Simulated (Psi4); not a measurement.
# CH2Cl2 (dichloromethane) at CAM-B3LYP/aug-cc-pVDZ

What is the energy change on altering one bond length of CH2Cl2 (dichloromethane) at CAM-B3LYP/aug-cc-pVDZ? 

The calculation is run with Psi4 1.11.

1 further run of the same task is left out (set aside as unsound or not needed).

**What was measured.**

NIST CCCBDB quotes, for the gas: dipole moment 1.6 D.

How close the calculation comes is told below.

**1. The molecule**

The species is CH2Cl2 (5 atoms), meant as a singlet with charge 0. As SMILES, `ClCCl`. Geometry: relaxed at PBE0-D4/def2-TZVP.

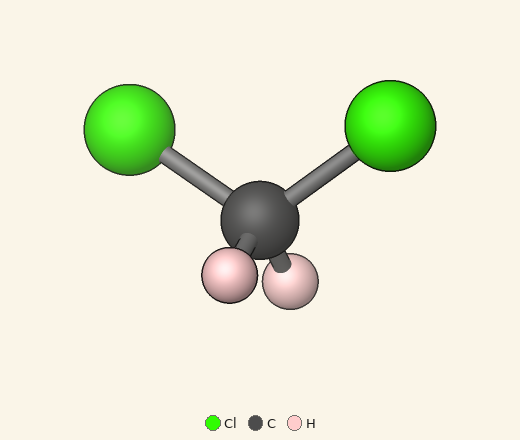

The structure, seen from a chosen angle (chlorine green, carbon dark grey, hydrogen pink).

**2. Energy and gradient at CAM-B3LYP/aug-cc-pVDZ**

The input, job.json:

```json
{
  "schema_name": "qcschema_input",
  "schema_version": 1,
  "molecule": {
    "schema_name": "qcschema_molecule",
    "schema_version": 2,
    "symbols": ["Cl", "C", "Cl", "H", "H"],
    "geometry": [3.08167088, -0.63999355, 0.50145772, -0.19103241, -0.15622366, 0.11884488, -0.89614592, 2.42725872, -1.8609267, -0.99212511, -1.84569551, -0.72582491, -1.00232963, 0.21467289, 1.9664679],
    "molecular_charge": 0,
    "molecular_multiplicity": 1,
    "fix_symmetry": "c1",
    "fix_com": true,
    "fix_orientation": true
  },
  "driver": "gradient",
  "model": {
    "method": "cam-b3lyp",
    "basis": "aug-cc-pVDZ"
  },
  "keywords": {
    "puream": true,
    "e_convergence": 1e-09,
    "d_convergence": 1e-08,
    "scf_type": "pk",
    "dft_radial_points": 99,
    "dft_spherical_points": 590
  }
}
```

The run is started by

```bash
$ psi4 --qcschema job.json -n 1 --memory 1600MB
```

stdout:

```text
[...]
  Running in c1 symmetry.
[...]
  Nuclear repulsion =  134.840211887905980
[...]
  Multiplicity = 1
[...]
  Nalpha       = 21
  Nbeta        = 21
[...]
    Number of basis functions: 95
[...]
   @RKS iter   1:  -959.67309435344850   -1.15480e-01   3.10674e-03 DIIS/ADIIS
[...]
   @RKS iter  10:  -959.72145276007279   -2.45564e-11   4.93046e-09 DIIS
[...]
    Orbital Energies [Eh]
    ---------------------
    Doubly Occupied:
       1A   -101.632779     2A   -101.632779     3A    -10.384770
       4A     -9.551155     5A     -9.551123     6A     -7.314988
       7A     -7.314984     8A     -7.304827     9A     -7.304826
      10A     -7.304433    11A     -7.304433    12A     -1.000499
      13A     -0.918005    14A     -0.747699    15A     -0.574673
      16A     -0.537523    17A     -0.518134    18A     -0.400490
      19A     -0.399078    20A     -0.379131    21A     -0.373718
[...]
  @RKS Final Energy:  -959.72145276007279
   => Energetics <=
    Nuclear Repulsion Energy =            134.8402118879059799
    One-Electron Energy =               -1591.2509540245398512
    Two-Electron Energy =                 544.4018164444106560
    DFT Exchange-Correlation Energy =     -47.7125270678495284
    Empirical Dispersion Energy =           0.0000000000000000
    VV10 Nonlocal Energy =                  0.0000000000000000
    Total Energy =                       -959.7214527600727934
[...]
 Multipole Moments:
 ------------------------------------------------------------------------------------
     Multipole            Electronic (a.u.)      Nuclear  (a.u.)        Total (a.u.)
 ------------------------------------------------------------------------------------
 L = 1.  Multiply by 2.5417464519 to convert [e a0] to [Debye]
 Dipole X            :        -34.4810715           34.0132751           -0.4677964
 Dipole Y            :        -28.1977013           27.8151433           -0.3825580
 Dipole Z            :         21.4482534          -21.1572604            0.2909930
 Magnitude           :                                                    0.6707168
[...]
  -Total Gradient:
     Atom            X                  Y                   Z
    ------   -----------------  -----------------  -----------------
       1       -0.008341724871     0.001167946901    -0.000925830212
       2        0.003862544179     0.003160226475    -0.002397978129
       3        0.001715237280    -0.006585988055     0.005046448949
       4        0.001375500011     0.003017264759     0.001601701421
       5        0.001395580188    -0.000753613384    -0.003328781853
[...]
```

The result, in JSON:

```text
{
 "driver": "gradient",
 "model": {
  "method": "cam-b3lyp",
  "basis": "aug-cc-pVDZ"
 },
 "success": true,
 "return_result": [-0.008341724871286343, 0.0011679469009527044, -0.0009258302119392187, 0.0038625441792956225, 0.003160226475374407, -0.00239797812887123, 0.0017152372801754676, -0.006585988054643707, 0.0050464489493388665, 0.0013755000108019166, 0.003017264759196947, 0.001601701421375279, 0.0013955801879088486, -0.0007536133835106262, -0.003328781853058793],
 "properties": {
  "calcinfo_nbasis": 95,
  "calcinfo_nmo": 95,
  "calcinfo_nalpha": 21,
  "calcinfo_nbeta": 21,
  "calcinfo_natom": 5,
  "nuclear_repulsion_energy": 134.84021188790598,
  "return_energy": -959.7214527600728,
  "return_gradient": [-0.008341724871286343, 0.0011679469009527044, -0.0009258302119392187, 0.0038625441792956225, 0.003160226475374407, -0.00239797812887123, 0.0017152372801754676, -0.006585988054643707, 0.0050464489493388665, 0.0013755000108019166, 0.003017264759196947, 0.001601701421375279, 0.0013955801879088486, -0.0007536133835106262, -0.003328781853058793],
  "scf_one_electron_energy": -1591.2509540245399,
  "scf_two_electron_energy": 544.4018164444107,
  "scf_xc_energy": -47.71252706784953,
  "scf_dipole_moment": [-0.4677963865743777, -0.38255800398307116, 0.29099301800277644],
  "scf_total_energy": -959.7214527600728,
  "scf_total_gradient": [-0.008341724871286343, 0.0011679469009527044, -0.0009258302119392187, 0.0038625441792956225, 0.003160226475374407, -0.00239797812887123, 0.0017152372801754676, -0.006585988054643707, 0.0050464489493388665, 0.0013755000108019166, 0.003017264759196947, 0.001601701421375279, 0.0013955801879088486, -0.0007536133835106262, -0.003328781853058793],
  "scf_iterations": 10
 }
}
```

Run time: 62 s. Hardware: 1 thread of Intel Xeon Platinum 8488C (Sapphire Rapids), shared host; peak memory 0.91 GiB.

**3. The distorted shape**

The input, ch2cl2.in:

```
memory 1.6 GB

molecule system {
  0 1
  Cl     3.43422763    -1.93173852     1.49134540
  C      0.16152434    -1.44796863     1.10873255
  Cl    -0.89614592     2.42725872    -1.86092670
  H     -0.63956836    -3.13744048     0.26406277
  H     -0.64977288    -1.07707208     2.95635558
  units au
  symmetry c1
  no_reorient
  no_com
}

set reference rks
set puream true
set e_convergence 1e-09
set d_convergence 1e-08
set scf_type pk
set dft_radial_points 99
set dft_spherical_points 590

e, wfn = gradient("cam-b3lyp/aug-cc-pVDZ", return_wfn=True)
oeprop(wfn, "LOWDIN_CHARGES", "DIPOLE", "MULLIKEN_CHARGES", title="CAM-B3LYP")
print_variables()
```

The run is started by

```bash
$ psi4 ch2cl2.in ch2cl2.out -n 1
```

ch2cl2.out:

```text
[...]
  Running in c1 symmetry.
[...]
  Nuclear repulsion =  111.870639121437719
[...]
  Multiplicity = 1
[...]
  Nalpha       = 21
  Nbeta        = 21
[...]
    Number of basis functions: 95
[...]
   @RKS iter   1:  -959.56387222896774   -5.22945e-01   3.22870e-03 DIIS/ADIIS
[...]
   @RKS iter  13:  -959.63040105127243   -1.25056e-11   4.56537e-09 DIIS
[...]
  @RKS Final Energy:  -959.63040105127243
   => Energetics <=
    Nuclear Repulsion Energy =            111.8706391214377192
    One-Electron Energy =               -1545.2085178036750222
    Two-Electron Energy =                 521.2824011254059542
    DFT Exchange-Correlation Energy =     -47.5749234944411228
    Empirical Dispersion Energy =           0.0000000000000000
    VV10 Nonlocal Energy =                  0.0000000000000000
    Total Energy =                       -959.6304010512724290
[...]
  -Total Gradient:
     Atom            X                  Y                   Z
    ------   -----------------  -----------------  -----------------
       1        0.023911920841    -0.012653186478     0.009773375527
       2       -0.025198421057    -0.002866023823     0.002103903639
       3       -0.011645963323     0.044967183508    -0.034456867862
       4        0.006436490981    -0.008258706077     0.019740419805
       5        0.006502023946    -0.021190075427     0.002839810088
[...]
 Multipole Moments:
 ------------------------------------------------------------------------------------
     Multipole            Electronic (a.u.)      Nuclear  (a.u.)        Total (a.u.)
 ------------------------------------------------------------------------------------
 L = 1.  Multiply by 2.5417464519 to convert [e a0] to [Debye]
 Dipole X            :        -42.6878628           42.8271939            0.1393311
 Dipole Y            :          3.1465350           -4.4784809           -1.3319459
 Dipole Z            :         -2.5700881            3.5899315            1.0198434
 Magnitude           :                                                    1.6833222
[...]
  Mulliken Charges: (a.u.)
   Center  Symbol    Alpha    Beta     Spin     Total
       1    CL     8.46006  8.46006  0.00000  0.07988
       2     C     2.81895  2.81895  0.00000  0.36211
       3    CL     8.64168  8.64168  0.00000 -0.28336
       4     H     0.53965  0.53965  0.00000 -0.07931
       5     H     0.53966  0.53966  0.00000 -0.07932
   Total alpha = 21.00000, Total beta = 21.00000, Total charge =  0.00000
  Lowdin Charges: (a.u.)
   Center  Symbol    Alpha    Beta     Spin     Total
       1    CL     8.23691  8.23691  0.00000  0.52617
[...]
```

Wall time 53 s (1 thread of Intel Xeon Platinum 8488C (Sapphire Rapids), shared host); peak memory 0.9 GiB.

**4. Results**

At CAM-B3LYP/aug-cc-pVDZ:

| quantity | value |
| --- | --- |
| first shape: total energy | -959.72145 Eh |
| first shape: dipole moment | 1.70 D |
| first shape: HOMO energy | -10.17 eV |
| first shape: LUMO energy | 0.20 eV |
| first shape: HOMO–LUMO gap | 10.37 eV |
| first shape: largest force on an atom | 0.436 eV/Å |
| distorted shape: total energy | -959.63040 Eh |
| distorted shape: dipole moment | 4.28 D |
| distorted shape: HOMO energy | -9.64 eV |
| distorted shape: LUMO energy | -3.57 eV |
| distorted shape: HOMO–LUMO gap | 6.07 eV |
| distorted shape: largest force on an atom | 2.974 eV/Å |
| energy change with the C2–Cl3 bond stretched from 1.762 to 2.643 Å | 2.478 eV |

With the C2–Cl3 bond stretched from 1.762 to 2.643 Å the energy rises by 2.48 eV (57 kcal/mol). The first shape isn't relaxed at this level, so the change isn't measured from a minimum. The largest force (first shape) is 0.44 eV/Å: the shape isn't a stationary point for this species at this level. Experiment gives 1.60 D for the dipole moment (NIST CCCBDB), so the computed value is 0.10 D (7 %) too high.
